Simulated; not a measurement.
# ³⁹K MAS NMR of KSiH₃ at two fields

KSiH₃ in the orthorhombic space group Pnma. The field gradients at the nuclei come from a PBEsol calculation by the program. ³⁹K has spin 3/2. Drawn is its central transition under fast spinning, to second order in the quadrupolar coupling, with 1.00 ppm of broadening; dotted lines mark the isotropic shift.

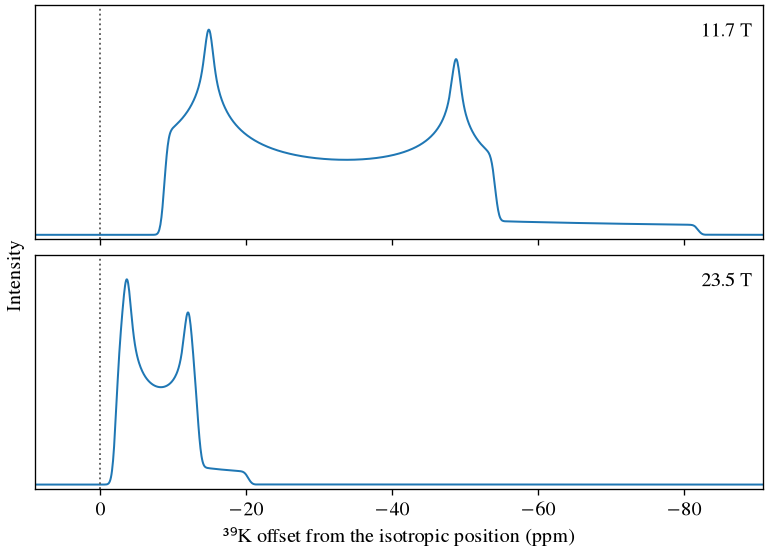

| site | neighbours | atoms in the computed cell | C_Q (MHz) | η |
| --- | --- | --- | --- | --- |
| K | nine H at 2.78 to 2.94 Å | 4 | 0.84 | 0.13 |

The steps and horns of the line aren't separate sites; they belong to crystallites turned differently against the field. The second-order effect pulls the line to the right of its isotropic position, the centre of gravity of K by 32.9 ppm at 11.7 T and by 8.1 ppm at 23.5 T. In ppm it falls with the square of the field, so the width shrinks by the same factor, 4.0.

Cost of the run (SCF and fields at the nuclei, PBEsol, KSiH3, 20 atoms, k-mesh 3×5×4, cutoff 420 eV): 6 s of wall time on 4 threads of Arm Neoverse V1, shared host.
